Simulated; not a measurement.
## Pt: geometry relaxation (part 1 of 2)

The run: geometry relaxation of Pt (slab, 6 atoms in the cell). Method and program: DFT r2SCAN, scalar-relativistic, plane waves, PAW, no spin polarisation.

The structure derives from an entry of the Crystallography Open Database. It belongs to a series of runs on one base structure; here: (1 0 0) slab, atoms relaxed. Figures and captions count atoms from 1; the log counts them from 0 in places.

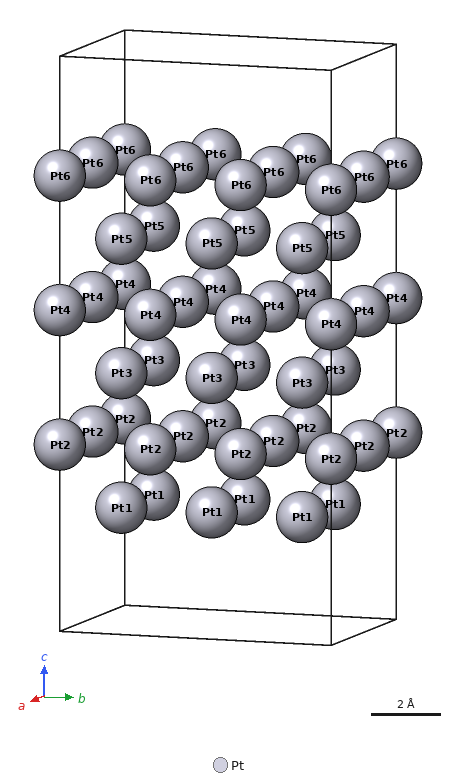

The structure as given in the input (spheres-only view of the 2 × 3 repeat of the cell, with the vacuum cut short, seen slightly off an axis; atoms are numbered from 1 in the order of the input). An atom can appear more than once, as a periodic image.

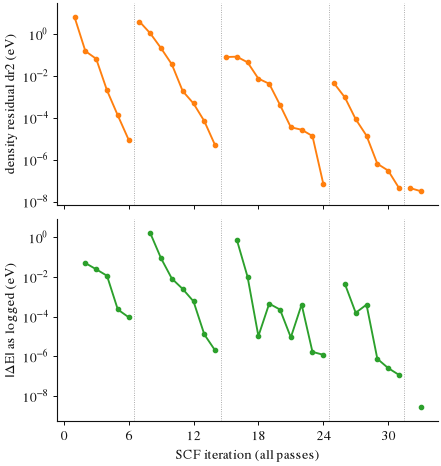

Convergence of the self-consistent field: density residual dr2 and size of the energy change against the SCF iteration. Dotted lines part the SCF passes that the log prints in full.

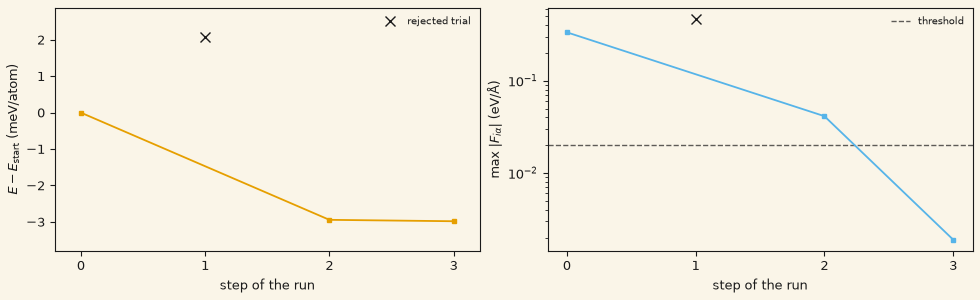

Progress of the relaxation, step by step (the first geometry is step 0 here and step 1 in the log).

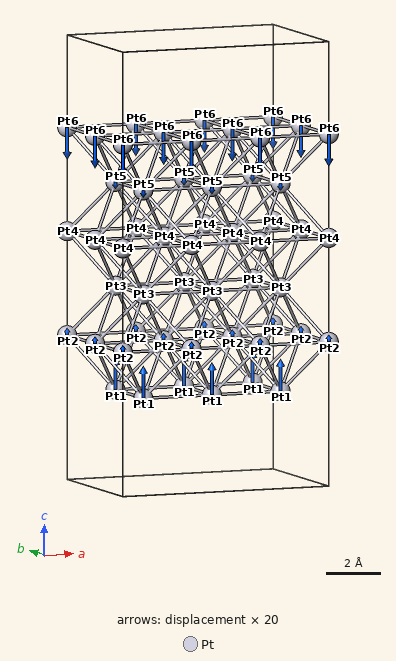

The starting structure with the displacements as blue arrows, magnified 20 times (ball-and-stick view of the 3 × 2 repeat of the cell, with the vacuum cut short, seen slightly off an axis). The largest moves, 0.062 Å, are those of Pt1 and Pt6. The cell doesn't change. Among the contacts that change: Pt1–Pt2 2.786 → 2.752 Å, Pt2–Pt3 2.786 → 2.777 Å. Over 3 geometry steps the energy falls by 3.0 meV per atom. Largest force component: 0.33 eV/Å at the start, 0.0019 eV/Å at the end. The line search rejected the trial step at point 1 (counted from 0) and went back. (Atoms are counted from 1 in the order of the input.)

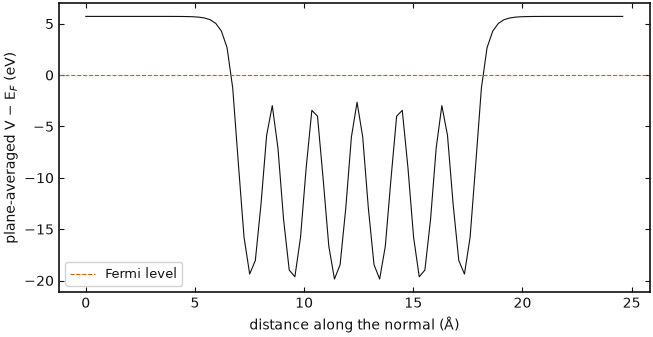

Plane average of the electrostatic potential energy of an electron across the cell, from the Fermi level. The vacuum level lies 5.71 eV above the Fermi level.

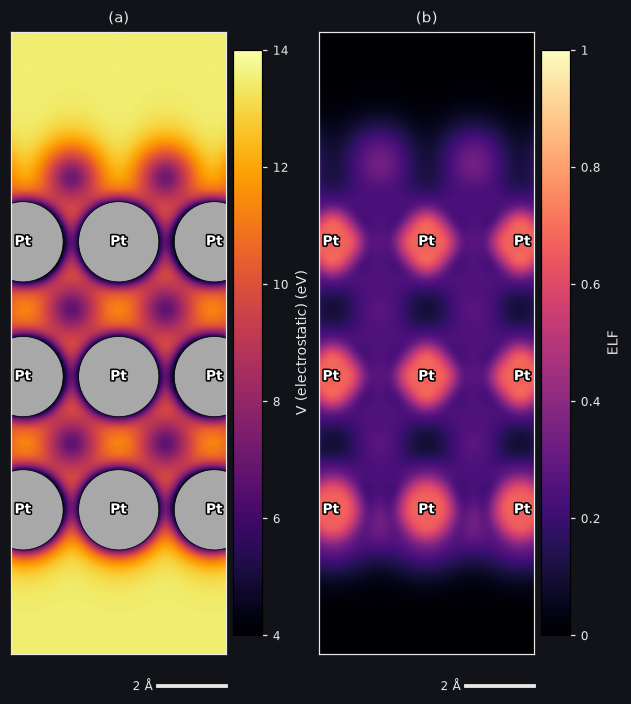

(a) electrostatic potential (local pseudopotential plus Hartree) felt by an electron; (b) electron localisation function on the (100) plane of the calculation cell, a cut from vacuum to vacuum. Grey discs, where drawn, cover atomic cores. The strong features right at Pt lie inside the PAW spheres (semicore, d or f shells) and say nothing about bonding. The fields are those of the smooth PAW valence density.

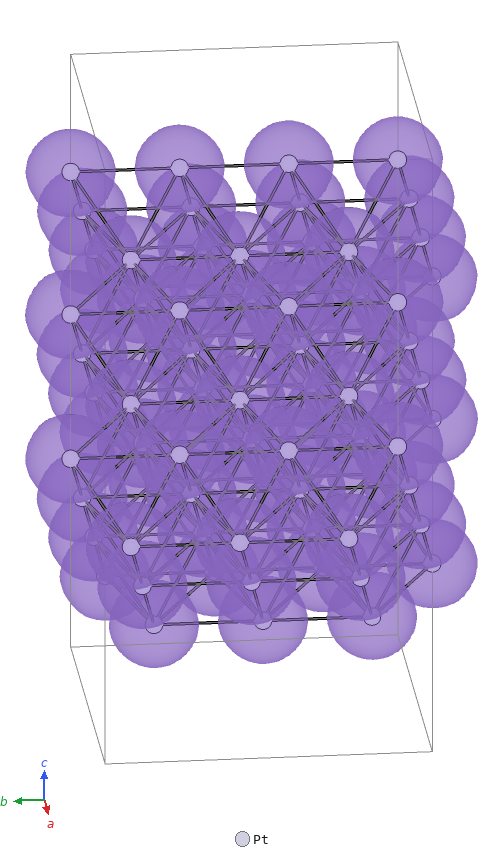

Isosurface of the valence charge density (pseudo) at 0.5 e/Å³ (purple), seen at an oblique angle. Sticks mark near contacts. At this value the density breaks into separate islands; it holds about 85 % of the electrons treated as valence (semicore included). It is pinched off along the Pt–Pt (2.75 Å) contacts. On the grid the lowest density along these lines, outside the cores, is 0.39 e/Å³ (Pt–Pt, 2.75 Å).

The input that produced these results follows, with the program's output.

## The input
```yaml
crystal:
  lattice:
    - [2.7861568204, 0.0, 0.0]
    - [0.0, 2.7861568204, 0.0]
    - [0.0, 0.0, 24.8505519057]
  atoms:
    - { symbol: Pt, position: [0.5, 0.5, 0.3018041623] }
    - { symbol: Pt, position: [0.0, 0.0, 0.3810824974] }
    - { symbol: Pt, position: [0.5, 0.5, 0.4603608325] }
    - { symbol: Pt, position: [0.0, 0.0, 0.5396391675] }
    - { symbol: Pt, position: [0.5, 0.5, 0.6189175026] }
    - { symbol: Pt, position: [0.0, 0.0, 0.6981958377] }
basis:
  ecutwfc: 500
kpoints:
  mp_grid: { grid: [12, 12, 1] }
hamiltonian:
  xc: r2scan
scf:
  occupations: { method: gaussian, width: 0.1 }
output:
  forces: true
  eigenvalues: true
  write_density: true
  write_potential: true
  elf: true
  volumetric_format: npy
relax:
  adjacent_minimum: "off"
  f_tol: 0.02
  max_steps: 60
efield:
  axis: 3
  dipole_correction: true
  ramp_width: 0.04
```

Command:
```bash
dft run input.yaml --threads 2 --pin off --max-ram 5120MiB --backend cpu --events-out ev --progress --plain --runs-dir out
```

## Output
```
Engine: dft, x86_64-unknown-linux-gnu
Pseudopotentials: kind: paw
Pseudopotential: Pt, paw, valence charge 18, recommended cutoff 500 eV (meta_gga), Pt.paw
Functional definition: r2SCAN
  parameter k0 = 0.174
  parameter k1 = 0.065
  parameter a1 = 4.9479
  exchange = r2scan_x(k0 = k0, k1 = k1, a1 = a1)
  correlation = r2scan_c
Crystal: 6 atoms, lattice volume = 192.907 Å³
Basis set: ecut = 500 eV, 4827 PW (Γ), exchange–correlation on 96×96×768 points (64 copies of the dense FFT grid, shifted against one another)
Bands: 65, of which v1, the nominal top of the filled ones, is band 54 counted from 1 (53 counted from 0)
Symmetry: 8 space group operations
k-points: 28 of 144
Non-local potential: Pt, projectors of the file, l = 0: 3, l = 1: 2, l = 2: 2, l = 3: 1
PAW form: soft (Blöchl's): semilocal exchange-correlation on the pseudo side does not see the compensation charge
PAW frozen core: Pt, regenerated for the run's functional (the file was generated under x = pbe(κ = 0.804, μ = 0.2195149727645171), c = pbe(β = 0.06672455060314922))
PAW one-centre angular grid: Pt, 590 points (default); XC on 160 Gauss nodes
Initial density: superposition of atomic densities (neutral atoms: chi_scale 0, normalization atom), corrected by the library's trained network
Initial wavefunctions: pseudopotential atomic-orbital guess
Functional: x = r2scan, c = r2scan; τ floored in thin density (d = 2e-4 eV/Å³)
SCF iter   1: F=—  HF=-75218.838122 eV  |F-HF|=—  |Δ(HF+E_count)|=         —  Δρ=1.98e-2  dr2=6.67e0  dr2_τ=1.36e-1  ethr=1.77e-3  p=0.000 e·Å  D=3.11e-13 V/Å  ΔV_dip=-0.00 eV  dr2_dipole=3.07e-8  V_vac-E_F(+/−)=5.52/5.52 eV  ⟨swp⟩=7.8  Hψ=7761  notcnv=0  defer=26
efield: sawtooth ramp at fractional position 0.9800 (placed from the atoms, in the widest stretch of the axis that holds none; the zero of the levels goes with the place), width 0.0400; the density the first Hamiltonian is built on has a dipole p = 0.000 e·Å; the dipole correction subtracts the counter field D = 3.11e-13 V/Å, which shifts the + side's vacuum level by -0.00 eV against the − side's; the planar-averaged density in the ramp window peaks in size at 1.4e-5 e/Å³
preconditioner: auto → LDOS  [metal: Δε(μ)=0.039 eV  Ē_g=7.834 eV  σ=0.100 eV  W_gap=0.22  n_scr=54 (ndim 8)  ℏωp=20.7 eV  f_vac=0.473  D(μ)=7.81/eV (n_scr^D=64)  β→1.0]
SCF iter   2: F=—  HF=-75218.787135 eV  |F-HF|=—  |Δ(HF+E_count)|=   5.10e-2  Δρ=9.05e-3  dr2=1.58e-1  dr2_τ=6.91e-2  ethr=1.77e-3  p=0.000 e·Å  D=3.00e-6 V/Å  ΔV_dip=-0.00 eV  dr2_dipole=1.15e-7  V_vac-E_F(+/−)=5.70/5.70 eV  ⟨swp⟩=2.7  Hψ=3026  notcnv=0  defer=106
SCF iter   3: F=—  HF=-75218.762372 eV  |F-HF|=—  |Δ(HF+E_count)|=   2.48e-2  Δρ=3.90e-3  dr2=6.77e-2  dr2_τ=9.75e-3  ethr=1.46e-4  p=0.000 e·Å  D=1.22e-6 V/Å  ΔV_dip=-0.00 eV  dr2_dipole=5.77e-8  V_vac-E_F(+/−)=5.68/5.68 eV  ⟨swp⟩=3.0  Hψ=3861  notcnv=0  defer=106
SCF iter   4: F=—  HF=-75218.750645 eV  |F-HF|=—  |Δ(HF+E_count)|=   1.17e-2  Δρ=5.95e-4  dr2=2.10e-3  dr2_τ=1.15e-4  ethr=6.26e-5  p=0.000 e·Å  D=5.19e-7 V/Å  ΔV_dip=-0.00 eV  dr2_dipole=2.22e-8  V_vac-E_F(+/−)=5.74/5.74 eV  ⟨swp⟩=2.3  Hψ=2985  notcnv=0  defer=105
SCF iter   5: F=—  HF=-75218.750878 eV  |F-HF|=—  |Δ(HF+E_count)|=   2.33e-4  Δρ=2.41e-4  dr2=1.33e-4  dr2_τ=1.01e-5  ethr=1.94e-6  p=0.000 e·Å  D=4.88e-7 V/Å  ΔV_dip=-0.00 eV  dr2_dipole=8.68e-9  V_vac-E_F(+/−)=5.72/5.72 eV  ⟨swp⟩=2.9  Hψ=3046  notcnv=0  defer=105
SCF iter   6: F=-75218.750971 eV  HF=-75218.750973 eV  |F-HF|=1.18e-6  |Δ(HF+E_count)|=   9.51e-5  Δρ=5.73e-5  dr2=9.19e-6  dr2_τ=5.68e-7  ethr=9.26e-9  p=0.000 e·Å  D=2.76e-7 V/Å  ΔV_dip=-0.00 eV  dr2_dipole=3.36e-10  V_vac-E_F(+/−)=5.73/5.73 eV  ⟨swp⟩=21.1  Hψ=19850  notcnv=0
SCF 1 converged in 6 iterations: F = -75218.750971 eV  dr2 = 9.19e-6
  greatest PAW one-centre occupation: 1.000 electrons in one spin orbital (limit 2), on the Pt atom at site 3 (counted from 0), in its partial waves of l = 0
relax step   1: F+E_penalty+E_count = -75218.75097147 eV  Δ(F+E_penalty+E_count) = +0.000e0 eV  max|allowed force component| = 3.348e-1 eV/Å  Δτ_max = 0.0000 Å  (6 SCF iters, dr2 threshold 1.00e-5 eV, accepted)
Initial density: handed on by an earlier stage of this run
Initial wavefunctions: those handed on with the density
SCF iter   1: F=—  HF=-75217.180821 eV  |F-HF|=—  |Δ(HF+E_count)|=         —  Δρ=1.59e-2  dr2=4.09e0  dr2_τ=8.16e0  ethr=3.10e-3  p=0.000 e·Å  D=2.76e-7 V/Å  ΔV_dip=-0.00 eV  dr2_dipole=3.53e-9  V_vac-E_F(+/−)=5.57/5.57 eV  ⟨swp⟩=4.6  Hψ=4334  notcnv=0  defer=84
efield: sawtooth ramp at fractional position 0.9800 (handed on by an earlier solve), width 0.0400; the density the first Hamiltonian is built on has a dipole p = 0.000 e·Å; the dipole correction subtracts the counter field D = 2.76e-7 V/Å, which shifts the + side's vacuum level by -0.00 eV against the − side's; the planar-averaged density in the ramp window peaks in size at 1.3e-5 e/Å³
preconditioner: auto → LDOS  [metal: Δε(μ)=0.004 eV  Ē_g=8.012 eV  σ=0.100 eV  W_gap=0.02  n_scr=54 (ndim 8)  ℏωp=20.7 eV  f_vac=0.485  D(μ)=8.74/eV (n_scr^D=74)  β→1.0]
SCF iter   2: F=—  HF=-75218.837264 eV  |F-HF|=—  |Δ(HF+E_count)|=    1.66e0  Δρ=1.02e-2  dr2=1.12e0  dr2_τ=4.69e-2  ethr=3.10e-3  p=0.000 e·Å  D=3.91e-6 V/Å  ΔV_dip=-0.00 eV  dr2_dipole=9.93e-9  V_vac-E_F(+/−)=5.08/5.08 eV  ⟨swp⟩=2.1  Hψ=2540  notcnv=0  defer=101
SCF iter   3: F=—  HF=-75218.748831 eV  |F-HF|=—  |Δ(HF+E_count)|=   8.84e-2  Δρ=4.77e-3  dr2=2.17e-1  dr2_τ=5.64e-3  ethr=1.04e-3  p=0.000 e·Å  D=5.92e-6 V/Å  ΔV_dip=-0.00 eV  dr2_dipole=1.24e-9  V_vac-E_F(+/−)=5.41/5.41 eV  ⟨swp⟩=2.1  Hψ=2433  notcnv=0  defer=101
SCF iter   4: F=—  HF=-75218.740462 eV  |F-HF|=—  |Δ(HF+E_count)|=   8.37e-3  Δρ=1.43e-3  dr2=3.65e-2  dr2_τ=2.20e-4  ethr=2.01e-4  p=-0.000 e·Å  D=-6.76e-6 V/Å  ΔV_dip=0.00 eV  dr2_dipole=7.01e-9  V_vac-E_F(+/−)=5.58/5.58 eV  ⟨swp⟩=2.0  Hψ=2362  notcnv=0  defer=101
SCF iter   5: F=—  HF=-75218.737929 eV  |F-HF|=—  |Δ(HF+E_count)|=   2.53e-3  Δρ=3.67e-4  dr2=1.94e-3  dr2_τ=1.39e-5  ethr=3.38e-5  p=-0.000 e·Å  D=-3.62e-7 V/Å  ΔV_dip=0.00 eV  dr2_dipole=1.17e-10  V_vac-E_F(+/−)=5.66/5.66 eV  ⟨swp⟩=2.0  Hψ=2157  notcnv=0  defer=101
SCF iter   6: F=—  HF=-75218.738528 eV  |F-HF|=—  |Δ(HF+E_count)|=   5.99e-4  Δρ=1.83e-4  dr2=4.97e-4  dr2_τ=4.92e-6  ethr=1.80e-6  p=-0.000 e·Å  D=-4.31e-6 V/Å  ΔV_dip=0.00 eV  dr2_dipole=3.74e-12  V_vac-E_F(+/−)=5.70/5.70 eV  ⟨swp⟩=2.2  Hψ=2850  notcnv=0  defer=101
SCF iter   7: F=—  HF=-75218.738515 eV  |F-HF|=—  |Δ(HF+E_count)|=   1.29e-5  Δρ=9.44e-5  dr2=7.09e-5  dr2_τ=1.13e-6  ethr=4.60e-7  p=0.000 e·Å  D=2.01e-6 V/Å  ΔV_dip=-0.00 eV  dr2_dipole=1.76e-10  V_vac-E_F(+/−)=5.70/5.70 eV  ⟨swp⟩=1.8  Hψ=2073  notcnv=0  defer=101
SCF iter   8: F=-75218.738508 eV  HF=-75218.738513 eV  |F-HF|=4.59e-6  |Δ(HF+E_count)|=   2.01e-6  Δρ=2.02e-5  dr2=4.98e-6  dr2_τ=1.27e-7  ethr=6.49e-9  p=-0.000 e·Å  D=-1.00e-6 V/Å  ΔV_dip=0.00 eV  dr2_dipole=2.31e-11  V_vac-E_F(+/−)=5.70/5.70 eV  ⟨swp⟩=20.9  Hψ=18969  notcnv=0
SCF 2 converged in 8 iterations: F = -75218.738508 eV  dr2 = 4.98e-6
  greatest PAW one-centre occupation: 1.000 electrons in one spin orbital (limit 2), on the Pt atom at site 4 (counted from 0), in its partial waves of l = 0
relax step   2: F+E_penalty+E_count = -75218.73850815 eV  Δ(F+E_penalty+E_count) = +1.246e-2 eV  max|allowed force component| = 4.718e-1 eV/Å  Δτ_max = 0.1424 Å  (8 SCF iters, dr2 threshold 7.00e-6 eV, rejected (line search))
iter 1 solved again at ethr=6.54e-5 eV; its pass at ethr=3.10e-3 eV (dr2=7.07e-2 eV) is discarded
```

The r2SCAN relaxation behind this (6 atoms in its input) took 2.8 min on 2 threads of Intel Xeon Platinum 8488C (Sapphire Rapids), with a peak memory of 1.1 GiB. The host was shared, so the time is rough. The program was a development build.
